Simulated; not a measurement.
# MoSe₂: ε₂ with and without spin–orbit coupling

MoSe₂ (space group P6₃/mmc, No. 194), with a = 3.288 Å and c = 12.900 Å. Both runs use PBE on 9 × 9 × 2 k-points, from independent transitions between the bands; one adds spin–orbit coupling. The plot shows ε₂ for a field across the optic axis.

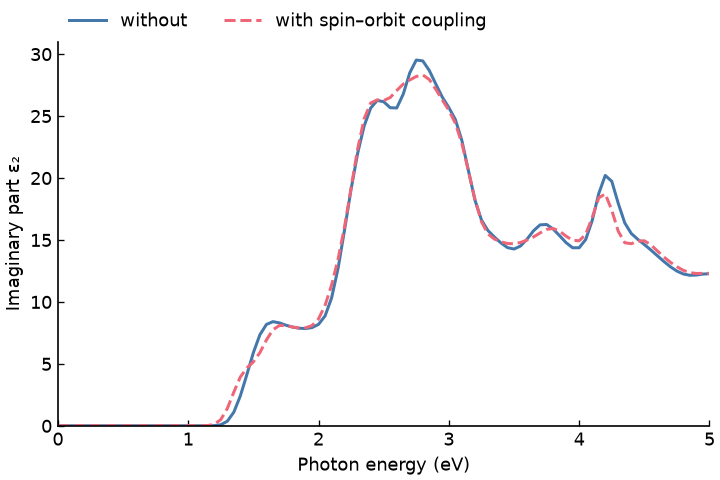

```
                     run  smallest vertical gap (eV)  ε∞, field across the optic axis
                 without                        1.38                            17.28
with spin–orbit coupling                        1.32                            17.34
```

The coupling changes the smallest vertical gap by −0.06 eV. In the range drawn the two curves lie at most 8 % of the tallest peak apart. Small bumps can be left over from the k-mesh. Local fields are left out. The smallest gap of all, 0.94 eV on the mesh, is indirect; the weak absorption that sets in there needs phonons and is missing here. PBE as a rule gives too small a gap.

Unless a measurement is named, the values are calculated.

Run times and hardware (SCF and optical response, MoSe2, 6 atoms, k-mesh 8×8×2, cutoff 420 eV, dense mesh 9×9×2), all on 4 threads of Arm Neoverse V2, shared host:

| level | wall time |
| --- | --- |
| PBE | 96 s |
| PBE, spin-orbit | 28 min |
